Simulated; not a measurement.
# LiCoPO4: paramagnetic NMR shifts

Aim: the shifts that the unpaired electrons of Co give to the NMR lines of 7Li, 31P and 17O in LiCoPO4 at 320 K.

Program: an electronic-structure code. Level of theory: DFT, PBEsol+U, plane-wave PAW, default files (PAW set soft_2), collinear spin, scalar-relativistic. Results are calculated unless marked as measured.

### Step 1. The starting structure

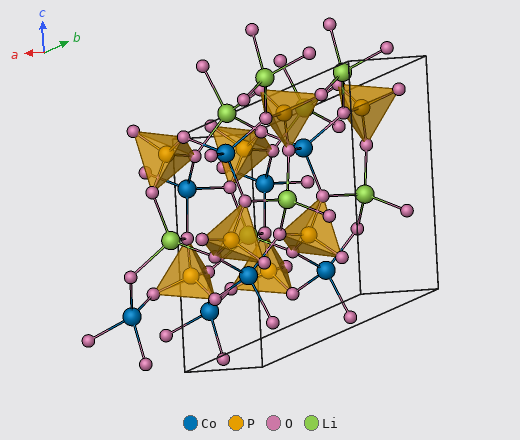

Start, viewed slightly off an axis; cobalt blue, phosphorus orange, oxygen pink, lithium green. 2×1×1 cells are drawn. Some periodic images of atoms are drawn too.

The cell is a computed entry of the Materials Project; it need not be the form that is stable at ambient conditions. The atoms were relaxed beforehand at this level of theory at fixed cell, with all moments parallel.

### Step 2. The ferromagnetic state

The hyperfine field is read from the state with all Co moments parallel, which stands for the saturated paramagnet. A Hubbard U holds the open shell closer to the ion than the plain functional does, which changes how much spin reaches the ligands.

Input file input.yaml:

```yaml
crystal:
  lattice:
    - [5.1130940047, 0.0, 0.0]
    - [0.0003634206, 8.4924866277, 0.0]
    - [0.0007741954, 2.6537333266, 8.2414364131]
  atoms:
    - { symbol: Co, position: [0.81765035, 0.6456757744, 0.7424768945], spin: 3.0 }
    - { symbol: Co, position: [0.6833292625, 0.0190714059, 0.2481287194], spin: 3.0 }
    - { symbol: Co, position: [0.1823545043, 0.1456690599, 0.7424860829], spin: 3.0 }
    - { symbol: Co, position: [0.316714398, 0.5190591898, 0.2481209681], spin: 3.0 }
    - { symbol: P, position: [0.1924096911, 0.1459317128, 0.3690254813] }
    - { symbol: P, position: [0.8076123806, 0.6459377831, 0.3690195887] }
    - { symbol: P, position: [0.690367872, 0.2615634168, 0.8646948013] }
    - { symbol: P, position: [0.3096101914, 0.7615548964, 0.8647037109] }
    - { symbol: O, position: [0.7516469934, 0.1108264195, 0.0141812607] }
    - { symbol: O, position: [0.248330658, 0.6108200855, 0.0141907728] }
    - { symbol: O, position: [0.8934906563, 0.1138572978, 0.3899392414] }
    - { symbol: O, position: [0.106525109, 0.6138473391, 0.3899374] }
    - { symbol: O, position: [0.3060388776, 0.185270796, 0.5196846851] }
    - { symbol: O, position: [0.6939558977, 0.68525569, 0.5196941878] }
    - { symbol: O, position: [0.2512850163, 0.2980740654, 0.2199438828] }
    - { symbol: O, position: [0.7487505882, 0.7980878288, 0.2199522601] }
    - { symbol: O, position: [0.812683919, 0.2239716506, 0.7150032472] }
    - { symbol: O, position: [0.1873237461, 0.7239670877, 0.7150145081] }
    - { symbol: O, position: [0.3911388292, 0.2886644095, 0.8398535287] }
    - { symbol: O, position: [0.6088308353, 0.7886858301, 0.8398331129] }
    - { symbol: O, position: [0.6696790084, 0.491750853, 0.3460132489] }
    - { symbol: O, position: [0.3303522189, 0.991734727, 0.3460327848] }
    - { symbol: O, position: [0.8203830947, 0.4175296443, 0.888601257] }
    - { symbol: O, position: [0.179561102, 0.917523207, 0.8886083227] }
    - { symbol: Li, position: [0.6836771772, 0.2569030936, 0.4951791239] }
    - { symbol: Li, position: [0.3163399573, 0.7569013253, 0.495189261] }
    - { symbol: Li, position: [0.1780924739, 0.3871271725, 0.9860456408] }
    - { symbol: Li, position: [0.8218641915, 0.8871462382, 0.9860460262] }
magnetization:
  spin_polarized: true
kpoints:
  mp_grid: { grid: [4, 3, 3] }
scf:
  lower_state_search: "off"
  occupations: { method: fermi_dirac, width: 0.02 }
hamiltonian:
  xc: pbesol
  hubbard: [{ species: Co, l: d, u_eff: 3.3 }]
output:
  efg:
    contact_densities: true
    quadrupole_moments_barn: { Co: 0.42, O: -0.02558, Li: -0.0401 }
  forces: false
  write_density: true
  write_potential: true
  elf: true
  volumetric_format: npy
```

Started as:

```bash
$ dft run input.yaml --threads 4 --pin off --max-ram 16384MiB --backend cpu --events-out ev --progress --plain --runs-dir out
```

Numbers of over 12 decimals in the logs are rounded to 6 here.

Output:

```text
[a pick of lines, long numbers rounded; other set-up, energy and force rows are left out]
Functional definition: PBEsol
Crystal: 28 atoms, lattice volume = 357.867 Å³
Basis set: ecut = 420 eV, 7003 PW (Γ)
Symmetry: 1 space group operations
Magnetic group: BNS 1.1 (UNI 1), of the structure as read, at distance tolerance 7.1e-5 Å
k-points: 19 of 36 (time reversal used)
Functional: x = pbesol(κ = 0.804, μ = 0.123457), c = pbesol(β = 0.046)
SCF iter   1: F=—  HF=-33177.529649 eV  |F-HF|=—  |Δ(HF+E_count)|=         —  Δρ=3.41e-1 (↑7.83e-2 ↓3.41e-1)  dr2=5.32e2  dr2_m=6.10e1  M=2.029 μB ∫|m|=2.088 μB  β_m=0.30  ethr=3.10e-3  ⟨swp⟩=7.2  Hψ=22305  notcnv=0  defer=136
preconditioner: auto → Kerker (q_TF=auto, 2.468 Å⁻¹)  [metal: Δε(μ)=0.000 eV  Ē_g=15.108 eV  σ=0.020 eV  W_gap=0.00  n_scr=82 (ndim 8)  ℏωp=24.5 eV  f_vac=0.068  D(μ)=30.89/eV (n_scr^D=372)]
SCF iter   2: F=—  HF=-33130.434732 eV  |F-HF|=—  |Δ(HF+E_count)|=    4.71e1  Δρ=7.67e-2 (↑7.31e-2 ↓7.67e-2)  dr2=3.80e1  dr2_m=1.46e0  M=12.000 μB ∫|m|=12.075 μB  β_m=0.30  ethr=3.10e-3  ⟨swp⟩=4.0  Hψ=11647  notcnv=0  defer=889
preconditioner: auto → Resta (q_TF=auto, 2.468 Å⁻¹)  ε∞=3.8  [insulator: Δε(μ)=0.212 eV  Ē_g=14.562 eV  σ=0.020 eV  W_gap=0.99  n_scr=82 (ndim 8)  ℏωp=24.5 eV  f_vac=0.063  D(μ)=0.40/eV (n_scr^D=0)  ε∞_Penn≈3.8]
SCF iter   3: F=—  HF=-33124.422688 eV  |F-HF|=—  |Δ(HF+E_count)|=    6.01e0  Δρ=4.14e-2 (↑3.48e-2 ↓4.14e-2)  dr2=9.66e0  dr2_m=7.01e-1  M=12.000 μB ∫|m|=12.052 μB  β_m=0.30  ethr=3.10e-3  ⟨swp⟩=2.8  Hψ=10107  notcnv=0  defer=914
SCF iter   4: F=—  HF=-33124.697933 eV  |F-HF|=—  |Δ(HF+E_count)|=   2.75e-1  Δρ=2.58e-2 (↑1.85e-2 ↓2.58e-2)  dr2=3.31e0  dr2_m=3.26e-1  M=12.000 μB ∫|m|=12.047 μB  β_m=0.49  ethr=3.10e-3  ⟨swp⟩=2.9  Hψ=8930  notcnv=0  defer=977
SCF iter   5: F=—  HF=-33126.854726 eV  |F-HF|=—  |Δ(HF+E_count)|=    2.16e0  Δρ=1.74e-2 (↑1.03e-2 ↓1.74e-2)  dr2=1.45e0  dr2_m=6.96e-2  M=12.000 μB ∫|m|=12.069 μB  β_m=0.53  ethr=1.69e-3  ⟨swp⟩=3.6  Hψ=8811  notcnv=0  defer=959
SCF iter   6: F=—  HF=-33127.213258 eV  |F-HF|=—  |Δ(HF+E_count)|=   3.59e-1  Δρ=6.12e-3 (↑2.01e-3 ↓6.12e-3)  dr2=1.96e-1  dr2_m=2.92e-2  M=12.000 μB ∫|m|=12.068 μB  β_m=0.76  ethr=7.39e-4  ⟨swp⟩=2.6  Hψ=9052  notcnv=0  defer=959
SCF iter   7: F=—  HF=-33127.248539 eV  |F-HF|=—  |Δ(HF+E_count)|=   3.53e-2  Δρ=2.34e-3 (↑2.33e-3 ↓2.34e-3)  dr2=4.18e-2  dr2_m=1.77e-3  M=12.000 μB ∫|m|=12.065 μB  β_m=0.68  ethr=1.00e-4  ⟨swp⟩=3.8  Hψ=8989  notcnv=0  defer=956
SCF iter   8: F=—  HF=-33127.247740 eV  |F-HF|=—  |Δ(HF+E_count)|=   7.99e-4  Δρ=1.36e-3 (↑6.39e-4 ↓1.36e-3)  dr2=7.62e-3  dr2_m=1.09e-3  M=12.000 μB ∫|m|=12.064 μB  β_m=0.84  ethr=2.13e-5  ⟨swp⟩=3.0  Hψ=8439  notcnv=0  defer=956
SCF iter   9: F=—  HF=-33127.260096 eV  |F-HF|=—  |Δ(HF+E_count)|=   1.24e-2  Δρ=7.15e-4 (↑4.97e-4 ↓7.15e-4)  dr2=2.36e-3  dr2_m=2.08e-4  M=12.000 μB ∫|m|=12.064 μB  β_m=0.90  ethr=3.89e-6  ⟨swp⟩=2.7  Hψ=8514  notcnv=0  defer=956
SCF iter  10: F=—  HF=-33127.261958 eV  |F-HF|=—  |Δ(HF+E_count)|=   1.86e-3  Δρ=7.61e-4 (↑6.64e-4 ↓7.61e-4)  dr2=3.78e-3  dr2_m=7.49e-5  M=12.000 μB ∫|m|=12.064 μB  β_m=0.72  ethr=1.21e-6  ⟨swp⟩=2.6  Hψ=8284  notcnv=0  defer=956
SCF iter  11: F=—  HF=-33127.261120 eV  |F-HF|=—  |Δ(HF+E_count)|=   8.38e-4  Δρ=2.25e-4 (↑1.04e-4 ↓2.25e-4)  dr2=1.73e-4  dr2_m=2.98e-5  M=12.000 μB ∫|m|=12.064 μB  β_m=0.86  ethr=1.21e-6  ⟨swp⟩=2.4  Hψ=8240  notcnv=0  defer=956
SCF iter  12: F=—  HF=-33127.261374 eV  |F-HF|=—  |Δ(HF+E_count)|=   2.55e-4  Δρ=1.52e-4 (↑1.24e-4 ↓1.52e-4)  dr2=1.78e-4  dr2_m=5.01e-6  M=12.000 μB ∫|m|=12.064 μB  β_m=0.75  ethr=8.85e-8  ⟨swp⟩=2.9  Hψ=8456  notcnv=0  defer=956
SCF iter  13: F=—  HF=-33127.261392 eV  |F-HF|=—  |Δ(HF+E_count)|=   1.77e-5  Δρ=1.07e-4 (↑7.19e-5 ↓1.07e-4)  dr2=6.08e-5  dr2_m=2.63e-6  M=12.000 μB ∫|m|=12.064 μB  β_m=0.77  ethr=8.85e-8  ⟨swp⟩=2.0  Hψ=7388  notcnv=0  defer=956
SCF iter  14: F=—  HF=-33127.261309 eV  |F-HF|=—  |Δ(HF+E_count)|=   8.27e-5  Δρ=4.19e-5 (↑1.52e-5 ↓4.19e-5)  dr2=4.43e-6  dr2_m=1.25e-6  M=12.000 μB ∫|m|=12.064 μB  β_m=0.89  ethr=3.10e-8  ⟨swp⟩=2.1  Hψ=7197  notcnv=0  defer=956
SCF iter  15: F=—  HF=-33127.261339 eV  |F-HF|=—  |Δ(HF+E_count)|=   3.00e-5  Δρ=2.90e-5 (↑1.33e-5 ↓2.90e-5)  dr2=1.62e-6  dr2_m=6.33e-7  M=12.000 μB ∫|m|=12.064 μB  β_m=0.94  ethr=2.26e-9  ⟨swp⟩=2.9  Hψ=8248  notcnv=0  defer=956
SCF iter  16: F=—  HF=-33127.261351 eV  |F-HF|=—  |Δ(HF+E_count)|=   1.14e-5  Δρ=2.80e-5 (↑1.50e-5 ↓2.80e-5)  dr2=2.70e-6  dr2_m=3.94e-7  M=12.000 μB ∫|m|=12.064 μB  β_m=0.97  ethr=8.29e-10  ⟨swp⟩=2.2  Hψ=7898  notcnv=0  defer=956
SCF iter  17: F=—  HF=-33127.261364 eV  |F-HF|=—  |Δ(HF+E_count)|=   1.30e-5  Δρ=2.33e-5 (↑2.27e-5 ↓2.33e-5)  dr2=4.05e-6  dr2_m=1.50e-7  M=12.000 μB ∫|m|=12.064 μB  β_m=0.79  ethr=8.29e-10  ⟨swp⟩=2.5  Hψ=7939  notcnv=0  defer=956
SCF iter  18: F=—  HF=-33127.261367 eV  |F-HF|=—  |Δ(HF+E_count)|=   3.04e-6  Δρ=8.61e-6 (↑3.14e-6 ↓8.61e-6)  dr2=2.69e-7  dr2_m=4.82e-8  M=12.000 μB ∫|m|=12.064 μB  β_m=0.89  ethr=8.29e-10  ⟨swp⟩=2.3  Hψ=7899  notcnv=0  defer=956
SCF iter  19: F=—  HF=-33127.261368 eV  |F-HF|=—  |Δ(HF+E_count)|=   1.44e-6  Δρ=8.19e-6 (↑5.98e-6 ↓8.19e-6)  dr2=3.87e-7  dr2_m=1.92e-8  M=12.000 μB ∫|m|=12.064 μB  β_m=0.83  ethr=5.10e-11  ⟨swp⟩=15.2  Hψ=28479  notcnv=0
[...]
electrostatic potential = -618.889328 V   contact ρ = 2141.883895 e/Å³   contact ρ_s (e/Å³): all electrons +0.472096, valence +0.546060
  atom  11  O  V_zz =    +8.890231   η = 0.5597   by run symmetry: allowed   C_q = -5.4988 MHz
            electrostatic potential = -618.772344 V   contact ρ = 2142.256778 e/Å³   contact ρ_s (e/Å³): all electrons +0.357273, valence +0.429130
  atom  12  O  V_zz =    +8.889611   η = 0.5597   by run symmetry: allowed   C_q = -5.4984 MHz
            electrostatic potential = -618.772615 V   contact ρ = 2142.257209 e/Å³   contact ρ_s (e/Å³): all electrons +0.357368, valence +0.429241
  atom  13  O  V_zz =    +9.244533   η = 0.4268   by run symmetry: allowed   C_q = -5.7179 MHz
            electrostatic potential = -618.812154 V   contact ρ = 2141.953914 e/Å³   contact ρ_s (e/Å³): all electrons +0.409519, valence +0.483983
  atom  14  O  V_zz =    +9.244117   η = 0.4267   by run symmetry: allowed   C_q = -5.7177 MHz
            electrostatic potential = -618.812282 V   contact ρ = 2141.953698 e/Å³   contact ρ_s (e/Å³): all electrons +0.409510, valence +0.483980
  atom  15  O  V_zz =    +8.368942   η = 0.4597   by run symmetry: allowed   C_q = -5.1764 MHz
            electrostatic potential = -618.950004 V   contact ρ = 2142.312477 e/Å³   contact ρ_s (e/Å³): all electrons +0.406051, valence +0.488758
  atom  16  O  V_zz =    +8.369116   η = 0.4597   by run symmetry: allowed   C_q = -5.1765 MHz
            electrostatic potential = -618.949830 V   contact ρ = 2142.311978 e/Å³   contact ρ_s (e/Å³): all electrons +0.406078, valence +0.488780
  atom  17  O  V_zz =    +8.430093   η = 0.6390   by run symmetry: allowed   C_q = -5.2142 MHz
            electrostatic potential = -618.872526 V   contact ρ = 2142.301965 e/Å³   contact ρ_s (e/Å³): all electrons +0.358591, valence +0.438949
  atom  18  O  V_zz =    +8.431171   η = 0.6388   by run symmetry: allowed   C_q = -5.2149 MHz
            electrostatic potential = -618.872530 V   contact ρ = 2142.301401 e/Å³   contact ρ_s (e/Å³): all electrons +0.358519, valence +0.438872
  atom  19  O  V_zz =    +8.725514   η = 0.5765   by run symmetry: allowed   C_q = -5.3969 MHz
            electrostatic potential = -618.809927 V   contact ρ = 2142.340265 e/Å³   contact ρ_s (e/Å³): all electrons +0.343303, valence +0.417773
  atom  20  O  V_zz =    +8.724183   η = 0.5766   by run symmetry: allowed   C_q = -5.3961 MHz
            electrostatic potential = -618.809940 V   contact ρ = 2142.340843 e/Å³   contact ρ_s (e/Å³): all electrons +0.343305, valence +0.417786
  atom  21  O  V_zz =    +8.510851   η = 0.5613   by run symmetry: allowed   C_q = -5.2641 MHz
            electrostatic potential = -618.878327 V   contact ρ = 2142.391518 e/Å³   contact ρ_s (e/Å³): all electrons +0.340612, valence +0.421265
  atom  22  O  V_zz =    +8.509450   η = 0.5616   by run symmetry: allowed   C_q = -5.2633 MHz
            electrostatic potential = -618.878119 V   contact ρ = 2142.391816 e/Å³   contact ρ_s (e/Å³): all electrons +0.340636, valence +0.421300
  atom  23  O  V_zz =    +9.126415   η = 0.4193   by run symmetry: allowed   C_q = -5.6449 MHz
            electrostatic potential = -618.835864 V   contact ρ = 2142.093314 e/Å³   contact ρ_s (e/Å³): all electrons +0.386722, valence +0.458599
  atom  24  O  V_zz =    +9.126652   η = 0.4194   by run symmetry: allowed   C_q = -5.6450 MHz
            electrostatic potential = -618.836166 V   contact ρ = 2142.093168 e/Å³   contact ρ_s (e/Å³): all electrons +0.386681, valence +0.458566
  atom  25  Li V_zz =    -0.043338   η = 0.9885   by run symmetry: allowed   C_q = +0.0420 MHz
            electrostatic potential = -167.482107 V   contact ρ = 92.975997 e/Å³   contact ρ_s (e/Å³): all electrons +0.004587, valence +0.004577
  atom  26  Li V_zz =    -0.043367   η = 0.9913   by run symmetry: allowed   C_q = +0.0420 MHz
            electrostatic potential = -167.482223 V   contact ρ = 92.976013 e/Å³   contact ρ_s (e/Å³): all electrons +0.004589, valence +0.004579
  atom  27  Li V_zz =    +0.097147   η = 0.3370   by run symmetry: allowed   C_q = -0.0942 MHz
            electrostatic potential = -167.431875 V   contact ρ = 92.969572 e/Å³   contact ρ_s (e/Å³): all electrons +0.004915, valence +0.004850
  atom  28  Li V_zz =    +0.097284   η = 0.3332   by run symmetry: allowed   C_q = -0.0943 MHz
            electrostatic potential = -167.432316 V   contact ρ = 92.969647 e/Å³   contact ρ_s (e/Å³): all electrons +0.004916, valence +0.004851
--- Band table (eV; the first three rows and the last of 38) ---
  k-point 0 ↑: bands = ["-91.5607", "-91.5606", "-91.5450", "-91.5450", "-55.1647", "-55.1645", "-55.0869", "-55.0868", "-54.9614", "-54.9613", "-54.9502", "-54.9502", "-54.8438", "-54.8436", "-54.7969", "-54.7969", "-38.6187", "-38.6183", "-38.5742", "-38.5741", "-16.8377", "-16.7394", "-16.7252", "-16.7049", "-14.4067", "-14.3744", "-14.3308", "-14.2968", "-14.2758", "-14.2626", "-14.2619", "-14.2439", "-14.2067",  [...]
  k-point 1 ↑: bands = ["-91.5607", "-91.5606", "-91.5450", "-91.5450", "-55.1647", "-55.1645", "-55.0869", "-55.0868", "-54.9614", "-54.9613", "-54.9502", "-54.9502", "-54.8438", "-54.8436", "-54.7969", "-54.7969", "-38.6187", "-38.6183", "-38.5742", "-38.5741", "-16.8142", "-16.7649", "-16.7206", "-16.7097", "-14.4172", "-14.3441", "-14.3152", "-14.2919", "-14.2858", "-14.2642", "-14.2609", "-14.2370", "-14.2188",  [...]
  k-point 2 ↑: bands = ["-91.5607", "-91.5606", "-91.5450", "-91.5450", "-55.1647", "-55.1645", "-55.0869", "-55.0868", "-54.9614", "-54.9613", "-54.9502", "-54.9502", "-54.8438", "-54.8436", "-54.7969", "-54.7969", "-38.6187", "-38.6183", "-38.5742", "-38.5741", "-16.8107", "-16.7544", "-16.7312", "-16.7140", "-14.3868", "-14.3470", "-14.3398", "-14.2951", "-14.2732", "-14.2711", "-14.2606", "-14.2541", "-14.2106",  [...]
  k-point 18 ↓: bands = ["-88.4018", "-88.4016", "-88.3933", "-88.3933", "-51.9573", "-51.9571", "-51.9089", "-51.9088", "-51.8680", "-51.8680", "-51.8576", "-51.8574", "-51.8374", "-51.8373", "-51.8213", "-51.8212", "-38.6177", "-38.6174", "-38.5729", "-38.5728", "-16.6360", "-16.6359", "-16.6152", "-16.6147", "-14.3223", "-14.3053", "-14.2792", "-14.2679", "-14.1786", "-14.1719", "-14.1576", "-14.1553", "-14.1153", [...]
Occupation matrices written to <dir>
[key lines of the parts left out:]
SCF converged after 20 iterations
Magnetization: 12.0000 μB (104.0000 up, 92.0000 down)
Free energy (F): -33127.261368 eV
Fermi energy:    5.386084 eV
```

It took 34 s on 4 threads of AMD EPYC 9R45, shared host; peak memory 2.4 GiB.

The cell holds 12.00 μB on 4 Co, so S = 1.50. The contact field is B = (2μ₀/3) μB ρ_s, 7.769 T for 1 e/Å³, and A_iso = γB/(2πS) sums over all ions. The valence part leaves out the polarisation of the shells that the files keep in the core (H has none; for Li and Na most or all inner electrons count as valence):

| site | atom | atoms in cell | links to Co | field (T) | valence part (T) | A_iso (MHz) |
| --- | --- | --- | --- | --- | --- | --- |
| Li(1) | 25 | 2 | 4 Co through links of 106 to 114° (4) | 0.0356 | 0.0356 | 0.393 |
| Li(2) | 27 | 2 | 3 Co through links of 94° (2) and 105 to 113° (2) | 0.0382 | 0.0377 | 0.421 |
| P(1) | 5 | 2 | 4 Co through links of 118 to 124° (3) and 134° (1) | 1.10 | 1.09 | 12.7 |
| P(2) | 7 | 2 | 4 Co through links of 115 to 120° (2), 129° (1) and 142° (1) | 1.66 | 1.63 | 19.1 |
| O(1) | 9 | 2 | bonded to 1 Co at 1.97 Å | 3.67 | 4.24 | -14.1 |
| O(2) | 11 | 2 | bonded to 1 Co at 1.98 Å | 2.78 | 3.33 | -10.7 |
| O(3) | 13 | 2 | bonded to 1 Co at 1.96 Å | 3.18 | 3.76 | -12.2 |
| O(4) | 15 | 2 | bonded to 1 Co at 1.99 Å | 3.15 | 3.80 | -12.1 |
| O(5) | 17 | 2 | bonded to 1 Co at 1.99 Å | 2.79 | 3.41 | -10.7 |
| O(6) | 19 | 2 | bonded to 1 Co at 1.99 Å | 2.67 | 3.25 | -10.3 |
| O(7) | 21 | 2 | bonded to 1 Co at 1.98 Å | 2.65 | 3.27 | -10.2 |
| O(8) | 23 | 2 | bonded to 1 Co at 1.96 Å | 3.00 | 3.56 | -11.6 |

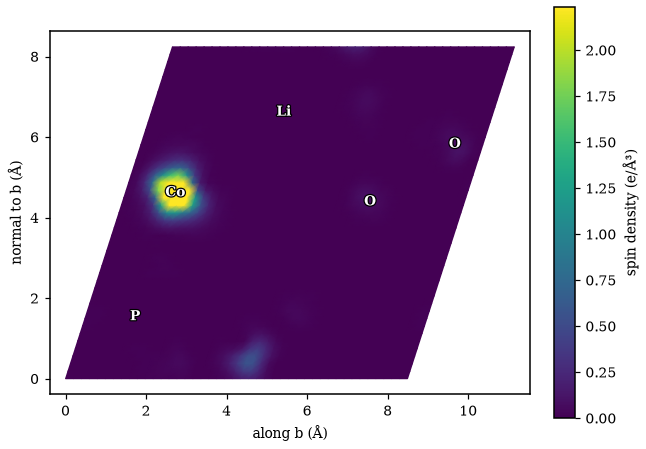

Spin density in the bc plane at fractional x = 0.178, with atoms of Co and P and O and Li within 0.2 Å of it. The map starts off the cell's origin, so that atoms lie inside it.

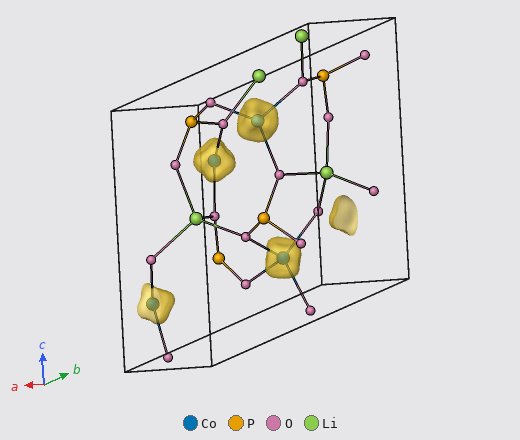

Surface of spin density = 0.46 e/Å³, which holds about 70 % of the integral of its size.

[end of part 1 of 2]

[Logs are printed without paths, hosts, clocks, repeated set-up lines and the standing remarks that a program may print on its own settings, such as how far it seeks lower states.]

[Hosts, paths, dates, database ids (printed as entryN), source tags and the programs' standing remarks are cut or masked in the printed files.]
